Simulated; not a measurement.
# Si: two normal modes frozen in, part 3 of 3

A grid of calculations on Si (I4/mmm, No. 139; 4 atoms in the cell), to see where the energy is lowest and how it rises around there.

DFT LDA, scalar-relativistic, plane waves, PAW. Earlier steps stand in the parts before.

## Step 13: The run at (−0.02 Å, −0.04 Å)

The input, input.yaml:

```yaml
crystal:
  lattice:
    - [-3.3010168807, 3.3010168807, 1.9082539665]
    - [3.3010168807, -3.3010168807, 1.9082539665]
    - [3.3010168807, 3.3010168807, -1.9082539665]
  atoms:
    - { symbol: Si, position: [0.1653352828, 0.1683646524, 0.3546615057] }
    - { symbol: Si, position: [0.8286059781, 0.8316353476, 0.6392797553] }
    - { symbol: Si, position: [0.1818748071, 0.8211545624, 0.0030293695] }
    - { symbol: Si, position: [0.8241839319, 0.1788454376, 0.0030293695] }
basis:
  ecutwfc: 420
kpoints:
  mp_grid: { grid: [10, 10, 10] }
hamiltonian:
  xc: lda
  pseudopotentials: { kind: paw, paw: { folder: soft_1 } }
scf:
  occupations: { method: gaussian, width: 0.03 }
output:
  forces: true
  stress: true
  eigenvalues: true
```

Launch:

```sh
> dft run input.yaml --threads 1 --pin off --max-ram 2048MiB --backend cpu --events-out ev --progress --plain --runs-dir out
```

The program printed, cut to the lines that bear on the results:

```text
[...]
SCF converged after 8 iterations
Free energy (F): -2434.091316 eV
[...]
E sigma→0 (E₀):  -2434.091308 eV
Entropy (-TS):   -0.000015 eV (-0.004 meV/atom)
Fermi energy:    6.004067 eV
[...]
--- Forces (eV/Å), atoms counted from 1 ---
  atom   1  Si    -0.08044375     0.27510119     1.01985139
  atom   2  Si     0.07994735     0.37978279    -1.02579480
  atom   3  Si     0.00934129    -0.30867653     0.00216134
  atom   4  Si    -0.00884404    -0.34620553     0.00377971
[...]
--- Stress (GPa, compression-positive) ---
        0.114775       0.107322      -1.168347
        0.107322       0.327213      -1.172617
       -1.168347      -1.172617       0.238593
  P = ⅓ Tr σ = 0.2269 GPa (2.269 kbar)
--- Band table (eV; the first three rows and the last of 504) ---
  k-point 0: bands = ["-6.3474", "-2.0357", "0.2178", "0.2237", "1.9957", "4.3419", "4.3735", "5.3014", "7.1976", "7.4028", "7.4141", "8.1095"]
[...]
```

It took 1.9 min on 1 thread of Arm Neoverse N1, shared host; peak memory 0.79 GiB.

That is 54 meV from the zero.

## Step 14: Changing settings: eigensolver.kind davidson, dr2_threshold 1.0e-09, ecutwfc left out

Changes to input.yaml since step 13:

```diff
@@ -10,4 +10,2 @@
     - { symbol: Si, position: [0.8241839319, 0.1788454376, 0.0030293695] }
-basis:
-  ecutwfc: 420
 kpoints:
@@ -19,5 +17,7 @@
   occupations: { method: gaussian, width: 0.03 }
+  eigensolver: { kind: davidson }
+  convergence: { dr2_threshold: 1.0e-09 }
 output:
   forces: true
+  eigenvalues: true
   stress: true
-  eigenvalues: true
```

Launch:

```sh
> dft run input.yaml --threads 1 --pin off --max-ram 2048MiB --backend cpu --events-out ev --progress --plain --runs-dir out
```

The program printed, cut to the lines that bear on the results:

```text
Warning: <dir> the record states the generating functional pbe (its physics header spells it `PBE`), which answers neither for hamiltonian.xc's functional nor for the lda family's — results may be inconsistent (PPs are generated against a specific XC)
Warning: output.stress: scf.convergence.dr2_threshold = 1e-9 eV is looser than the 4e-10 eV advised for a printed stress (1e-10 eV for each atom of the cell: 4). What an SCF threshold leaves in a stress goes as its square root, and in the free energy as the threshold itself, and one [...]
Warning: RAYON_NUM_THREADS=1 ignored (pool sized by the plan → 1); use --threads N
[...]
[... 1 set-up line as earlier in the session ...]
[...]
Free energy (F): -2434.091316 eV
[...]
E sigma→0 (E₀):  -2434.091308 eV
Entropy (-TS):   -0.000015 eV (-0.004 meV/atom)
Fermi energy:    6.004065 eV
[...]
--- Forces (eV/Å), atoms counted from 1 ---
  atom   1  Si    -0.08043211     0.27510195     1.01985487
  atom   2  Si     0.07995128     0.37977658    -1.02579743
  atom   3  Si     0.00933857    -0.30868023     0.00216206
  atom   4  Si    -0.00885724    -0.34619946     0.00378029
[...]
--- Stress (GPa, compression-positive) ---
        0.114742       0.107316      -1.168355
        0.107316       0.327190      -1.172626
       -1.168355      -1.172626       0.238591
  P = ⅓ Tr σ = 0.2268 GPa (2.268 kbar)
--- Band table (eV; the first three rows and the last of 504) ---
  k-point 0: bands = ["-6.3474", "-2.0357", "0.2178", "0.2237", "1.9957", "4.3420", "4.3734", "5.3014", "7.1976", "7.4028", "7.4141"]
[...]
```

Run time: 2.6 min. Hardware: 1 thread of Arm Neoverse N1, shared host; peak memory 0.52 GiB.

```csv
run,ending,energy change,pressure (GPa),gap (eV),force (eV/Å),cycles,time
step 13,converged,0,0.2,0.07,1.10,8,1.9 min
variant,converged,0.0 meV/atom,0.2,0.07,1.10,10,2.6 min
```

With the changed solver and convergence setting the energy agrees within 0.5 meV/atom. Cost: 10 SCF cycles against 8, 2.6 min against 1.9 min.

## Step 15: Point (0.00 Å, −0.04 Å)

The input, input.yaml:

```yaml
crystal:
  lattice:
    - [-3.3010168807, 3.3010168807, 1.9082539665]
    - [3.3010168807, -3.3010168807, 1.9082539665]
    - [3.3010168807, 3.3010168807, -1.9082539665]
  atoms:
    - { symbol: Si, position: [0.1683646524, 0.1683646524, 0.3576908752] }
    - { symbol: Si, position: [0.8316353476, 0.8316353476, 0.6423091248] }
    - { symbol: Si, position: [0.1788454376, 0.8211545624, 0.0] }
    - { symbol: Si, position: [0.8211545624, 0.1788454376, 0.0] }
basis:
  ecutwfc: 420
kpoints:
  mp_grid: { grid: [10, 10, 10] }
hamiltonian:
  xc: lda
  pseudopotentials: { kind: paw, paw: { folder: soft_1 } }
scf:
  occupations: { method: gaussian, width: 0.03 }
output:
  forces: true
  stress: true
  eigenvalues: true
```

Launch:

```sh
> dft run input.yaml --threads 1 --pin off --max-ram 2048MiB --backend cpu --events-out ev --progress --plain --runs-dir out
```

The program printed, cut to the lines that bear on the results:

```text
Warning: <dir> the record states the generating functional pbe (its physics header spells it `PBE`), which answers neither for hamiltonian.xc's functional nor for the lda family's — results may be inconsistent (PPs are generated against a specific XC)
Warning: RAYON_NUM_THREADS=1 ignored (pool sized by the plan → 1); use --threads N
[...]
[... 3 set-up lines as earlier in the session ...]
[...]
Crystal: 4 atoms, lattice volume = 83.175 Å³
Basis set: ecut = 420 eV, 1631 PW (Γ)
[...]
--- Forces (eV/Å), atoms counted from 1 ---
  atom   1  Si    -0.07776761    -0.07776761     1.02373029
  atom   2  Si     0.07776761     0.07776761    -1.02373029
  atom   3  Si     0.00667191    -0.00667191     0.00000000
  atom   4  Si    -0.00667191     0.00667191     0.00000000
[...]
--- Stress (GPa, compression-positive) ---
        0.140685       0.107586      -1.167875
        0.107586       0.140685      -1.167875
       -1.167875      -1.167875       0.231205
  P = ⅓ Tr σ = 0.1709 GPa (1.709 kbar)
--- Band table (eV; the first three rows and the last of 282) ---
  k-point 0: bands = ["-6.3446", "-2.0356", "0.2223", "0.2232", "1.9977", "4.3444", "4.3756", "5.2976", "7.1970", "7.4043", "7.4155", "8.1152"]
[...]
```

Run time: 32 s. Hardware: 1 thread of Arm Neoverse N1, shared host; peak memory 0.48 GiB.

On the map this point reads 41 meV.

## Step 16: Variant: accuracy high, ecutwfc left out

Changes to input.yaml since step 15:

```diff
@@ -10,4 +10,2 @@
     - { symbol: Si, position: [0.8211545624, 0.1788454376, 0.0] }
-basis:
-  ecutwfc: 420
 kpoints:
@@ -21,3 +19,4 @@
   forces: true
+  eigenvalues: true
   stress: true
-  eigenvalues: true
+accuracy: high
```

Launch:

```sh
> dft run input.yaml --threads 1 --pin off --max-ram 2048MiB --backend cpu --events-out ev --progress --plain --runs-dir out
```

The program printed, cut to the lines that bear on the results:

```text
Warning: <dir> the record states the generating functional pbe (its physics header spells it `PBE`), which answers neither for hamiltonian.xc's functional nor for the lda family's — results may be inconsistent (PPs are generated against a specific XC)
Warning: RAYON_NUM_THREADS=1 ignored (pool sized by the plan → 1); use --threads N
[...]
[... 3 set-up lines as earlier in the session ...]
[...]
Crystal: 4 atoms, lattice volume = 83.175 Å³
Basis set: ecut = 420 eV, 1631 PW (Γ)
[...]
--- Forces (eV/Å), atoms counted from 1 ---
  atom   1  Si    -0.07775386    -0.07775386     1.02373444
  atom   2  Si     0.07775386     0.07775386    -1.02373444
  atom   3  Si     0.00667470    -0.00667470     0.00000000
  atom   4  Si    -0.00667470     0.00667470     0.00000000
[...]
--- Stress (GPa, compression-positive) ---
        0.140607       0.107574      -1.167895
        0.107574       0.140607      -1.167895
       -1.167895      -1.167895       0.230996
  P = ⅓ Tr σ = 0.1707 GPa (1.707 kbar)
--- Band table (eV; the first three rows and the last of 282) ---
  k-point 0: bands = ["-6.3446", "-2.0356", "0.2224", "0.2232", "1.9977", "4.3444", "4.3755", "5.2976", "7.1970", "7.4043", "7.4155", "8.1152"]
[...]
```

Wall time 37 s (1 thread of Arm Neoverse N1, shared host); peak memory 0.49 GiB.

```csv
run,ending,energy change,pressure (GPa),gap (eV),force (eV/Å),cycles,time
step 15,converged,0,0.2,0.07,1.03,7,32 s
variant,converged,0.0 meV/atom,0.2,0.07,1.03,9,37 s
```

The changed keys (accuracy and ecutwfc) make no visible difference here (energy 0.0 meV/atom).

## Step 17: Point (−0.04 Å, −0.04 Å)

The input, input.yaml:

```yaml
crystal:
  lattice:
    - [-3.3010168807, 3.3010168807, 1.9082539665]
    - [3.3010168807, -3.3010168807, 1.9082539665]
    - [3.3010168807, 3.3010168807, -1.9082539665]
  atoms:
    - { symbol: Si, position: [0.1623059133, 0.1683646524, 0.3516321361] }
    - { symbol: Si, position: [0.8255766086, 0.8316353476, 0.6362503857] }
    - { symbol: Si, position: [0.1849041767, 0.8211545624, 0.0060587391] }
    - { symbol: Si, position: [0.8272133015, 0.1788454376, 0.0060587391] }
basis:
  ecutwfc: 420
kpoints:
  mp_grid: { grid: [10, 10, 10] }
hamiltonian:
  xc: lda
  pseudopotentials: { kind: paw, paw: { folder: soft_1 } }
scf:
  occupations: { method: gaussian, width: 0.03 }
output:
  forces: true
  stress: true
  eigenvalues: true
```

Launch:

```sh
> dft run input.yaml --threads 1 --pin off --max-ram 2048MiB --backend cpu --events-out ev --progress --plain --runs-dir out
```

The program printed, cut to the lines that bear on the results:

```text
Warning: <dir> the record states the generating functional pbe (its physics header spells it `PBE`), which answers neither for hamiltonian.xc's functional nor for the lda family's — results may be inconsistent (PPs are generated against a specific XC)
Warning: RAYON_NUM_THREADS=1 ignored (pool sized by the plan → 1); use --threads N
[...]
[... 3 set-up lines as earlier in the session ...]
[...]
Crystal: 4 atoms, lattice volume = 83.175 Å³
Basis set: ecut = 420 eV, 1631 PW (Γ)
[...]
--- Forces (eV/Å), atoms counted from 1 ---
  atom   1  Si    -0.08798951     0.68629636     1.01388102
  atom   2  Si     0.08709980     0.63833851    -1.02652470
  atom   3  Si     0.01685303    -0.56719441     0.00320252
  atom   4  Si    -0.01596575    -0.75743663     0.00944046
[...]
--- Stress (GPa, compression-positive) ---
        0.039665       0.106722      -1.169799
        0.106722       0.890438      -1.186674
       -1.169799      -1.186674       0.257927
  P = ⅓ Tr σ = 0.3960 GPa (3.960 kbar)
--- Band table (eV; the first three rows and the last of 504) ---
  k-point 0: bands = ["-6.3556", "-2.0359", "0.2031", "0.2265", "1.9896", "4.3324", "4.3695", "5.3127", "7.1995", "7.3983", "7.4098", "8.0861"]
[...]
```

It took 1.9 min on 1 thread of Arm Neoverse N1, shared host; peak memory 0.79 GiB.

Energy on the map's scale: 93 meV.

## Step 18: The run at (−0.04 Å, 0.00 Å)

Changes to input.yaml since step 17:

```diff
@@ -6,4 +6,4 @@
   atoms:
-    - { symbol: Si, position: [0.1623059133, 0.1683646524, 0.3516321361] }
-    - { symbol: Si, position: [0.8255766086, 0.8316353476, 0.6362503857] }
+    - { symbol: Si, position: [0.1727866985, 0.1788454376, 0.3516321361] }
+    - { symbol: Si, position: [0.8150958233, 0.8211545624, 0.6362503857] }
     - { symbol: Si, position: [0.1849041767, 0.8211545624, 0.0060587391] }
```

Launch:

```sh
> dft run input.yaml --threads 1 --pin off --max-ram 2048MiB --backend cpu --events-out ev --progress --plain --runs-dir out
```

The program printed, cut to the lines that bear on the results:

```text
[...]
SCF converged after 8 iterations
Free energy (F): -2434.092563 eV
[...]
E sigma→0 (E₀):  -2434.092563 eV
Fermi energy:    5.956563 eV
[...]
--- Forces (eV/Å), atoms counted from 1 ---
  atom   1  Si    -0.01349492     0.76221508    -0.00000000
  atom   2  Si     0.01349322     0.56578877     0.00000000
  atom   3  Si     0.01349322    -0.56578877     0.00000000
  atom   4  Si    -0.01349492    -0.76221508     0.00000000
[...]
--- Stress (GPa, compression-positive) ---
       -0.051866       0.000000       0.000000
        0.000000       0.800818       0.000000
        0.000000       0.000000      -0.003024
  P = ⅓ Tr σ = 0.2486 GPa (2.486 kbar)
--- Band table (eV; the first three rows and the last of 171) ---
  k-point 0: bands = ["-6.3516", "-2.0230", "0.2045", "0.2278", "2.0009", "4.3299", "4.3506", "5.3091", "7.2367", "7.4125", "7.4144", "8.0794"]
[...]
```

It took 39 s on 1 thread of Arm Neoverse N1, shared host; peak memory 0.45 GiB.

That is 53 meV from the zero.

## Step 19: The map

16 points were computed, 33 more follow by symmetry. Energies in meV, from the relaxed high-symmetry cell:

| amplitude of mode 10 (497 cm⁻¹), largest displacement (Å) ↓, amplitude of mode 7 (398 cm⁻¹), largest displacement (Å) → | −0.06 | −0.04 | −0.02 | 0.00 | 0.02 | 0.04 | 0.06 |
| --- | --- | --- | --- | --- | --- | --- | --- |
| 0.06 | 211 | 145 | 105 | 92 | 105 | 145 | 211 |
| 0.04 | 160 | 93 | 54 | 41 | 54 | 93 | 160 |
| 0.02 | 130 | 63 | 23 | 10 | 23 | 63 | 130 |
| 0.00 | 120 | 53 | 13 | 0 | 13 | 53 | 120 |
| −0.02 | 130 | 63 | 23 | 10 | 23 | 63 | 130 |
| −0.04 | 160 | 93 | 54 | 41 | 54 | 93 | 160 |
| −0.06 | 211 | 145 | 105 | 92 | 105 | 145 | 211 |

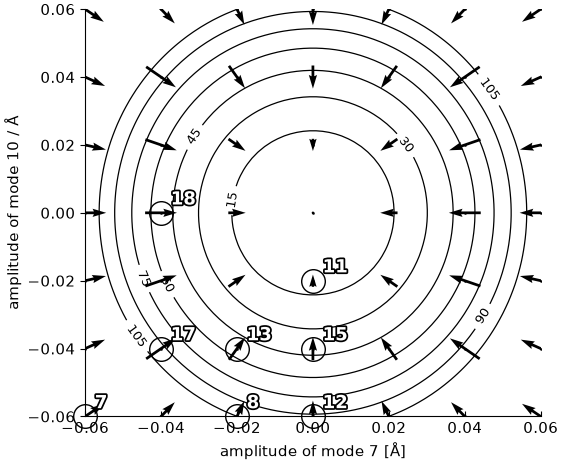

The map; numbers mark the steps of this session that print a point's run. In the figure: contour lines labelled in meV, dots at the grid points, arrows along the force (downhill), longer where it is stronger. Between grid points the surface is interpolated.

The largest force on an atom (eV/Å) at each point:

| amplitude of mode 10 (497 cm⁻¹), largest displacement (Å) ↓, amplitude of mode 7 (398 cm⁻¹), largest displacement (Å) → | −0.06 | −0.04 | −0.02 | 0.00 | 0.02 | 0.04 | 0.06 |
| --- | --- | --- | --- | --- | --- | --- | --- |
| 0.06 | 1.86 | 1.72 | 1.62 | 1.56 | 1.62 | 1.72 | 1.86 |
| 0.04 | 1.54 | 1.23 | 1.10 | 1.03 | 1.10 | 1.23 | 1.54 |
| 0.02 | 1.32 | 0.90 | 0.61 | 0.51 | 0.61 | 0.90 | 1.32 |
| 0.00 | 1.24 | 0.76 | 0.35 | 0.01 | 0.35 | 0.76 | 1.24 |
| −0.02 | 1.32 | 0.90 | 0.61 | 0.51 | 0.61 | 0.90 | 1.32 |
| −0.04 | 1.54 | 1.23 | 1.10 | 1.03 | 1.10 | 1.23 | 1.54 |
| −0.06 | 1.86 | 1.72 | 1.62 | 1.56 | 1.62 | 1.72 | 1.86 |

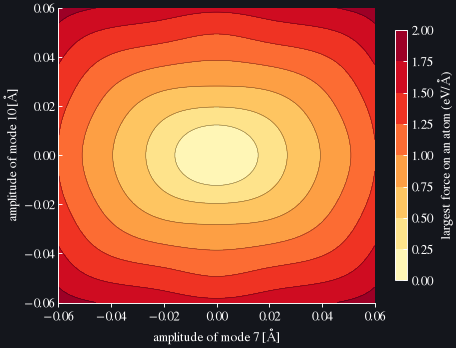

The largest force on an atom over the grid. In the figure: filled contours. Between grid points the surface is interpolated.

## Step 20: What came out

This closing draws on all 3 parts. Changes of volume or cell count from the first structure of part 1.

| quantity | value |
| --- | --- |
| relaxed cell (conventional) | a = 6.602 Å, b = 6.602 Å, c = 3.817 Å, α = 90.00°, β = 90.00°, γ = 90.00° |
| space group (0.01 Å) | I4/mmm (No. 139) |
| volume | 20.79 Å³/atom |
| lowest point | (0.00 Å, 0.00 Å), 0 meV |
| highest computed point | (−0.06 Å, −0.06 Å), 211 meV above the lowest |
| modes | 12 from 0 to 538 cm⁻¹ |
| largest force on an atom (eV/Å) | 0.01 at (0.00 Å, 0.00 Å) to 1.86 at (−0.06 Å, −0.06 Å); 0.01 at the lowest point |
| time for all points | 22 min on 1 thread, shared host |
| step 9, run with occupations.method methfessel_paxton, occupations.width 1.0 (against step 8) | converged, 8 SCF cycles |
| step 14, run with eigensolver.kind davidson, dr2_threshold 1.0e-09, ecutwfc left out (against step 13) | 0.0 meV/atom |
| step 16, run with accuracy high, ecutwfc left out (against step 15) | 0.0 meV/atom |

Relaxation lowered the volume by 2.2 %. No mode of this cell is imaginary beyond 10 cm⁻¹; other wave vectors were not probed. The lowest computed point is at (0.00 Å, 0.00 Å), which is the relaxed high-symmetry cell itself. The grid shows no other well, apart from its symmetry copies. The highest computed point, (−0.06 Å, −0.06 Å), lies 211 meV above the lowest. Round the minimum the two coordinates are nearly uncoupled. The gap closes in part of the range.
